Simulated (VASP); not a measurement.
# A VASP study of Tl (LDA): structure first, properties next, part 4 of 4

Aim: relax Tl, then compute properties on the relaxed cell. The start is a computed cell from the Materials Project.

VASP 6.6.1; LDA; plane waves and PAW (Tl_d).

So far. Step 6 (Density of states (LDA)): The finer mesh and the other smearing move the Fermi level by +0.01 eV from the 8×8×2 run, a small shift, which tests the Fermi level alone. Step 7 (Core levels (LDA)): Atoms of one element give levels within 0.1 eV of each other. The relaxed cell has a = 3.425, c = 10.718 Å (conventional setting).

### Step 8. Zone-centre phonons (LDA)

Zone-centre modes test whether the atoms sit at a minimum within this cell. IBRION = 8 takes the force constants from linear response, which needs tightly converged orbitals.

INCAR

```
SYSTEM = Tl
PREC = Accurate
ENCUT = 400
EDIFF = 1E-08
NELM = 100
ISMEAR = 1
SIGMA = 0.2
LREAL = .FALSE.
ALGO = Normal
GGA = CA
NBANDS = 32
LORBIT = 11
LWAVE = .FALSE.
LCHARG = .FALSE.
KPAR = 2
IBRION = 8
ISIF = 2
```

POSCAR

```
Tl
1.0
    3.4249901296      0.0000000000      0.0000000000
   -1.7124950648      2.9661284598      0.0000000000
    0.0000000000      0.0000000000     10.7182604934
Tl
4
Direct
    0.6666666667      0.3333333333      0.7500000000
    0.0000000000      0.0000000000      0.5000000000
    0.3333333333      0.6666666667      0.2500000000
    0.0000000000      0.0000000000      0.0000000000
```

KPOINTS

```
Automatic mesh
0
Gamma
13 13 4
0 0 0
```

Potentials, in the order of the species: Tl_d (LDA family, release 64).

Started as:

```console
$ mpirun -np 2 vasp_std
```

The log of the run:

```text
[... set-up lines as in an earlier step ...]
 entering main loop
       N       E                     dE             d eps       ncg     rms          rms(c)
DAV:   1     0.254860008024E+03    0.25486E+03   -0.24455E+04  4072   0.125E+03
DAV:   2    -0.617517278337E+01   -0.26104E+03   -0.25731E+03  4528   0.303E+02
DAV:   3    -0.117913323557E+02   -0.56162E+01   -0.55743E+01  4632   0.390E+01
DAV:   4    -0.118280627864E+02   -0.36730E-01   -0.36726E-01  4392   0.340E+00
DAV:   5    -0.118286128469E+02   -0.55006E-03   -0.55006E-03  4680   0.415E-01    0.526E+00
DAV:   6    -0.117041819265E+02    0.12443E+00   -0.23514E-01  4248   0.314E+00    0.362E+00
DAV:   7    -0.116822601409E+02    0.21922E-01   -0.13291E-01  4240   0.230E+00    0.814E-01
DAV:   8    -0.116783201423E+02    0.39400E-02   -0.19441E-02  4280   0.889E-01    0.566E-02
DAV:   9    -0.116783324534E+02   -0.12311E-04   -0.10587E-04  4808   0.682E-02    0.205E-02
DAV:  10    -0.116783330314E+02   -0.57798E-06   -0.16476E-05  4360   0.289E-02    0.125E-02
DAV:  11    -0.116783319026E+02    0.11288E-05   -0.47457E-06  4344   0.152E-02    0.697E-04
DAV:  12    -0.116783318986E+02    0.40127E-08   -0.10989E-07  4704   0.311E-03    0.303E-04
DAV:  13    -0.116783318969E+02    0.16244E-08   -0.44652E-09  2616   0.863E-04
   1 F= -.11678332E+02 E0= -.11677959E+02  d E =-.111809E-02
 Linear response reoptimize wavefunctions to high precision
DAV:   1    -0.116783318969E+02    0.64574E-10   -0.43367E-10  2320   0.237E-04
 Linear response DOF=           4
 Linear response progress:
  Degree of freedom:   1/  4
       N       E                     dE             d eps       ncg     rms          rms(c)
RMM:   1    -0.326346846773E+00   -0.32635E+00   -0.22861E-01 25555   0.332E+00
RMM:   2    -0.327458473613E+00   -0.11116E-02   -0.24024E-03 24502   0.335E-01    0.238E-02
RMM:   3    -0.327245118726E+00    0.21335E-03   -0.51611E-05 28171   0.415E-02    0.124E-02
RMM:   4    -0.327056410681E+00    0.18871E-03   -0.25746E-05 27720   0.214E-02    0.367E-03
RMM:   5    -0.327060915249E+00   -0.45046E-05   -0.14008E-06 27829   0.345E-03    0.245E-03
RMM:   6    -0.327056989672E+00    0.39256E-05    0.83980E-08 27196   0.192E-03    0.219E-04
RMM:   7    -0.327054001967E+00    0.29877E-05    0.33939E-07 28331   0.363E-04    0.969E-05
RMM:   8    -0.327053733665E+00    0.26830E-06   -0.44009E-08 28325   0.882E-05    0.813E-06
RMM:   9    -0.327053674679E+00    0.58985E-07   -0.20970E-08 28692   0.365E-05    0.497E-06
RMM:  10    -0.327053677135E+00   -0.24554E-08   -0.81494E-09 28527   0.291E-05    0.987E-07
 first order change of Fermi-energy  -0.21832E-05
 force on displaced ion       1 direction 1 :  -0.207  -0.000   0.000
 Linear response progress:
  Degree of freedom:   2/  4
       N       E                     dE             d eps       ncg     rms          rms(c)
RMM:   1    -0.377855123604E+00   -0.37786E+00   -0.22149E-01  8018   0.339E+00
RMM:   2    -0.376748536460E+00    0.11066E-02   -0.31693E-03  7462   0.362E-01    0.691E-02
RMM:   3    -0.376558861052E+00    0.18968E-03   -0.10528E-04  8107   0.468E-02    0.367E-02
RMM:   4    -0.376401001080E+00    0.15786E-03   -0.23673E-05  8306   0.194E-02    0.146E-02
RMM:   5    -0.376348415466E+00    0.52586E-04   -0.11016E-06  8166   0.620E-03    0.330E-03
RMM:   6    -0.376358220197E+00   -0.98047E-05    0.30240E-06  7956   0.413E-03    0.393E-04
RMM:   7    -0.376355530609E+00    0.26896E-05   -0.70906E-08  8319   0.599E-04    0.165E-04
RMM:   8    -0.376353246523E+00    0.22841E-05   -0.10435E-07  8281   0.170E-04    0.373E-05
RMM:   9    -0.376353283970E+00   -0.37447E-07   -0.21742E-09  8145   0.695E-05    0.106E-05
RMM:  10    -0.376353170477E+00    0.11349E-06   -0.49237E-08  8577   0.327E-05    0.327E-06
RMM:  11    -0.376353170645E+00   -0.16774E-09   -0.65809E-08  7600   0.232E-05    0.799E-07
 first order change of Fermi-energy   0.66300E-04
 force on displaced ion       1 direction 3 :  -0.000   0.000  -3.002
 Linear response progress:
  Degree of freedom:   3/  4
       N       E                     dE             d eps       ncg     rms          rms(c)
RMM:   1    -0.326448763225E+00   -0.32645E+00   -0.22915E-01 18939   0.326E+00
RMM:   2    -0.327524761613E+00   -0.10760E-02   -0.23717E-03 18191   0.328E-01    0.233E-02
RMM:   3    -0.327308900495E+00    0.21586E-03   -0.50353E-05 20791   0.408E-02    0.119E-02
RMM:   4    -0.327115555892E+00    0.19334E-03   -0.22070E-05 20294   0.213E-02    0.368E-03
RMM:   5    -0.327119463915E+00   -0.39080E-05   -0.92379E-08 20631   0.344E-03    0.251E-03
RMM:   6    -0.327113531951E+00    0.59320E-05   -0.13746E-06 19942   0.192E-03    0.217E-04
RMM:   7    -0.327110457528E+00    0.30744E-05   -0.14156E-08 20843   0.360E-04    0.986E-05
RMM:   8    -0.327110199827E+00    0.25770E-06   -0.12756E-07 20978   0.887E-05    0.813E-06
RMM:   9    -0.327110139527E+00    0.60300E-07   -0.33961E-08 21053   0.352E-05    0.482E-06
RMM:  10    -0.327110140747E+00   -0.12197E-08   -0.24906E-08 21014   0.280E-05    0.951E-07
 first order change of Fermi-energy  -0.89164E-05
 force on displaced ion       2 direction 1 :  -0.246   0.000   0.000
 Linear response progress:
  Degree of freedom:   4/  4
       N       E                     dE             d eps       ncg     rms          rms(c)
RMM:   1    -0.378153174564E+00   -0.37815E+00   -0.22353E-01  8059   0.334E+00
RMM:   2    -0.376852874820E+00    0.13003E-02   -0.30831E-03  7472   0.357E-01    0.700E-02
RMM:   3    -0.376682922027E+00    0.16995E-03   -0.71206E-05  8156   0.461E-02    0.386E-02
RMM:   4    -0.376510251854E+00    0.17267E-03   -0.11211E-05  8271   0.214E-02    0.111E-02
RMM:   5    -0.376483524681E+00    0.26727E-04   -0.12289E-06  8228   0.433E-03    0.296E-03
RMM:   6    -0.376492219985E+00   -0.86953E-05   -0.16355E-06  8000   0.373E-03    0.320E-04
RMM:   7    -0.376488856216E+00    0.33638E-05    0.23326E-07  8371   0.589E-04    0.151E-04
RMM:   8    -0.376486966626E+00    0.18896E-05    0.27404E-08  8374   0.134E-04    0.260E-05
RMM:   9    -0.376487003066E+00   -0.36440E-07   -0.29229E-08  8281   0.532E-05    0.957E-06
RMM:  10    -0.376486909488E+00    0.93578E-07   -0.57649E-09  8564   0.273E-05    0.310E-06
RMM:  11    -0.376486902827E+00    0.66611E-08   -0.36615E-08  7322   0.211E-05    0.110E-06
 first order change of Fermi-energy  -0.88058E-04
 force on displaced ion       2 direction 3 :   0.000   0.000  -2.752
 Linear response finished
```

Wall time 5 min (2 MPI ranks of Intel Xeon 6975P-C (Granite Rapids), shared host); peak memory 2 GiB.

OUTCAR, selected parts (step 8):

```text
   k-points           NKPTS =     63   k-points in BZ     NKDIM =     63   number of bands    NBANDS=     32

   NELECT =      52.0000    total number of electrons

  Total       -0.1886880     -0.1886880      0.1603827      0.0000000      0.0000000      0.0000000
  in kB       -2.7763946     -2.7763946      2.3599047      0.0000000      0.0000000      0.0000000
  external PRESSURE =      -1.0642948 kB  Pullay stress =       0.0000000 kB

 POSITION                                       TOTAL-FORCE (eV/Angst)
 -----------------------------------------------------------------------------------
      1.71250      0.98871      8.03870        -0.000000      0.000000      0.000000
      0.00000      0.00000      5.35913         0.000000      0.000000     -0.000000
     -0.00000      1.97742      2.67957        -0.000000     -0.000000      0.000000
      0.00000      0.00000      0.00000         0.000000      0.000000     -0.000000
 -----------------------------------------------------------------------------------
    total drift:                               -0.000000      0.000000      0.000000

 Eigenvectors and eigenvalues of the dynamical matrix
 ----------------------------------------------------

   1 f  =    2.785113 THz    17.499383 2PiTHz   92.901380 cm-1    11.518298 meV
             X         Y         Z           dx          dy          dz
      1.712495  0.988709  8.038695     0.000000    0.000000   -0.500100
      0.000000  0.000000  5.359130     0.000000    0.000000    0.499900
     -0.000000  1.977419  2.679565     0.000000    0.000000   -0.500100
      0.000000  0.000000  0.000000    -0.000000   -0.000000    0.499900

   2 f  =    1.816674 THz    11.414499 2PiTHz   60.597721 cm-1     7.513156 meV
             X         Y         Z           dx          dy          dz
      1.712495  0.988709  8.038695    -0.000000    0.000000   -0.707107
      0.000000  0.000000  5.359130    -0.000000   -0.000000   -0.000000
     -0.000000  1.977419  2.679565    -0.000000   -0.000000    0.707107
      0.000000  0.000000  0.000000     0.000000   -0.000000   -0.000000

   3 f  =    1.644923 THz    10.335357 2PiTHz   54.868732 cm-1     6.802853 meV
             X         Y         Z           dx          dy          dz
      1.712495  0.988709  8.038695     0.000000    0.000000   -0.000000
      0.000000  0.000000  5.359130     0.000000   -0.000000    0.707107
     -0.000000  1.977419  2.679565     0.000000    0.000000   -0.000000
      0.000000  0.000000  0.000000    -0.000000   -0.000000   -0.707107

   4 f  =    0.744717 THz     4.679194 2PiTHz   24.841078 cm-1     3.079900 meV
             X         Y         Z           dx          dy          dz
      1.712495  0.988709  8.038695    -0.501149    0.000003   -0.000000
      0.000000  0.000000  5.359130     0.498848   -0.000003   -0.000000
     -0.000000  1.977419  2.679565    -0.501149    0.000003   -0.000000
      0.000000  0.000000  0.000000     0.498848   -0.000003   -0.000000

   5 f  =    0.744717 THz     4.679194 2PiTHz   24.841078 cm-1     3.079900 meV
             X         Y         Z           dx          dy          dz
      1.712495  0.988709  8.038695     0.000003    0.501149   -0.000000
      0.000000  0.000000  5.359130    -0.000003   -0.498848   -0.000000
     -0.000000  1.977419  2.679565     0.000003    0.501149   -0.000000
      0.000000  0.000000  0.000000    -0.000003   -0.498848   -0.000000

   6 f  =    0.559598 THz     3.516059 2PiTHz   18.666185 cm-1     2.314311 meV
             X         Y         Z           dx          dy          dz
      1.712495  0.988709  8.038695    -0.000000   -0.000000   -0.000000
      0.000000  0.000000  5.359130    -0.707107   -0.000001   -0.000000
     -0.000000  1.977419  2.679565    -0.000000    0.000000   -0.000000
      0.000000  0.000000  0.000000     0.707107    0.000001   -0.000000

   7 f  =    0.559598 THz     3.516059 2PiTHz   18.666185 cm-1     2.314311 meV
             X         Y         Z           dx          dy          dz
      1.712495  0.988709  8.038695    -0.000000    0.000000    0.000000
      0.000000  0.000000  5.359130     0.000001   -0.707107    0.000000
     -0.000000  1.977419  2.679565     0.000000    0.000000    0.000000
      0.000000  0.000000  0.000000    -0.000001    0.707107    0.000000

   8 f  =    0.465381 THz     2.924073 2PiTHz   15.523429 cm-1     1.924659 meV
             X         Y         Z           dx          dy          dz
      1.712495  0.988709  8.038695    -0.707107   -0.000001    0.000000
      0.000000  0.000000  5.359130     0.000000    0.000000    0.000000
     -0.000000  1.977419  2.679565     0.707107    0.000001   -0.000000
      0.000000  0.000000  0.000000    -0.000000   -0.000000    0.000000

   9 f  =    0.465381 THz     2.924073 2PiTHz   15.523429 cm-1     1.924659 meV
             X         Y         Z           dx          dy          dz
      1.712495  0.988709  8.038695    -0.000001    0.707107    0.000000
      0.000000  0.000000  5.359130    -0.000000   -0.000000   -0.000000
     -0.000000  1.977419  2.679565     0.000001   -0.707107   -0.000000
      0.000000  0.000000  0.000000     0.000000   -0.000000   -0.000000

  10 f/i=    0.000559 THz     0.003514 2PiTHz    0.018656 cm-1     0.002313 meV
             X         Y         Z           dx          dy          dz
      1.712495  0.988709  8.038695    -0.000000    0.000000    0.499900
      0.000000  0.000000  5.359130    -0.000000    0.000000    0.500100
     -0.000000  1.977419  2.679565    -0.000000    0.000000    0.499900
      0.000000  0.000000  0.000000    -0.000000    0.000000    0.500100

  11 f/i=    0.001713 THz     0.010765 2PiTHz    0.057149 cm-1     0.007086 meV
             X         Y         Z           dx          dy          dz
      1.712495  0.988709  8.038695    -0.261748    0.424662   -0.000000
      0.000000  0.000000  5.359130    -0.262955    0.426620   -0.000000
     -0.000000  1.977419  2.679565    -0.261748    0.424662   -0.000000
      0.000000  0.000000  0.000000    -0.262955    0.426620   -0.000000

  12 f/i=    0.001713 THz     0.010765 2PiTHz    0.057149 cm-1     0.007086 meV
             X         Y         Z           dx          dy          dz
      1.712495  0.988709  8.038695     0.424662    0.261748    0.000000
      0.000000  0.000000  5.359130     0.426620    0.262955    0.000000
     -0.000000  1.977419  2.679565     0.424662    0.261748    0.000000
      0.000000  0.000000  0.000000     0.426620    0.262955    0.000000

 ELASTIC MODULI CONTR FROM IONIC RELAXATION (kBar)
 Direction    XX          YY          ZZ          XY          YZ          ZX
 --------------------------------------------------------------------------------
 XX        -167.9090    167.9090     -0.0000     -0.0000      0.0000      0.0000
 YY         167.9090   -167.9090      0.0000      0.0000     -0.0000      0.0000
 ZZ          -0.0000      0.0000     -0.0000     -0.0000      0.0000      0.0000
 XY          -0.0000      0.0000     -0.0000   -167.9090      0.0000      0.0000
 YZ           0.0000     -0.0000      0.0000      0.0000     -0.0000      0.0000
 ZX           0.0000      0.0000      0.0000      0.0000      0.0000      0.0000
 --------------------------------------------------------------------------------

[... 7 parts as in an earlier step ...]

[... 3 further parts left out ...]
```

Energies printed during the response cycles are not total energies of the cell.

Numbers from this step:

| Quantity | Value |
| --- | --- |
| irreducible k-points | 63 |
| pressure of the cell | -0.1064 GPa |
| largest force of the cell | 0 eV/Å |
| Fermi energy | 6.807 eV |

Modes at Γ:

```csv
mode,frequency (cm⁻¹),symmetry
1,-0.1,acoustic
2,-0.1,acoustic
3,0.0,acoustic
4,15.5,E2g
5,15.5,E2g
6,18.7,E2u
7,18.7,E2u
8,24.8,E1u
9,24.8,E1u
10,54.9,Bu
11,60.6,Bg
12,92.9,A2u
```

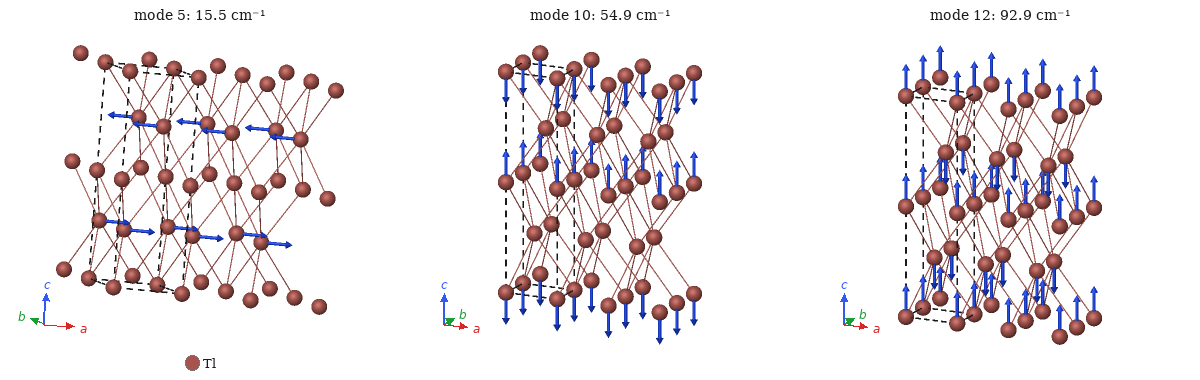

Displacement patterns of modes 5, 10 and 12 at Γ; arrows are exaggerated. Bonds to atoms that aren't drawn are left out. 3×2×1 cells are drawn. Some periodic images of atoms are drawn too.

The three acoustic modes lie within 0.1 cm⁻¹ of zero, and all others are real. By the characters of their eigenvectors the optical modes sort into (cm⁻¹) Raman active: E2g 16; infrared active: E1u 25, A2u 93; silent: E2u 19, Bu 55, Bg 61. B labels carry no number here, since it depends on the setting of the axes. With a centre of inversion no mode is active in both.

### Step 9. Results

```json
{
 "relaxed volume": "27.22 Å³/atom",
 "relaxed conventional cell a, b, c": "3.425, 3.425, 10.718 Å; angles 90.0, 90.0, 120.0°",
 "space group after relaxing, within 0.02 Å": "P6_3/mmc (No. 194)",
 "band gap": "none, a metal",
 "DOS at the Fermi level": "2.27 states/eV/cell",
 "shallowest level of the frozen cores": "Tl1 5p, 71.6 eV deep",
 "highest zone-centre mode": "92.9 cm⁻¹"
}
```

In words: With LDA, Tl relaxes to 27.22 Å³/atom in space group P6_3/mmc (held by the symmetry of the run) and comes out as a metal. Band structure (LDA): Of the bands kept, 5 cross the Fermi level on this path. Zone-centre phonons (LDA): The highest mode in this list at Γ lies at 92.9 cm⁻¹. Spin-orbit coupling is left out, and with elements this heavy it would split and shift bands near the Fermi level. The k-sampling is coarse for a metal, so the Fermi level, pressures and the shape of the cell carry errors. Modes at Γ alone can't show that the crystal is stable at other wave vectors. No search among competing phases was made. All values are for a static lattice at zero temperature.

[Lines on the potential files, build, host, timing and source positions are cut from VASP's logs without a mark.]

[Logs are printed without paths, hosts, clocks, repeated set-up lines and the standing remarks that a program may print on its own settings, such as how far it seeks lower states.]

[Hosts, paths, dates, database ids (printed as entryN), source tags and the programs' standing remarks are cut or masked in the printed files.]

[A measured line is paired with the nearest computed mode of its activity, which favours agreement.]

[In band tables of VASP the shares of atoms and orbitals are scaled to a sum of 1 inside the atoms' spheres.]
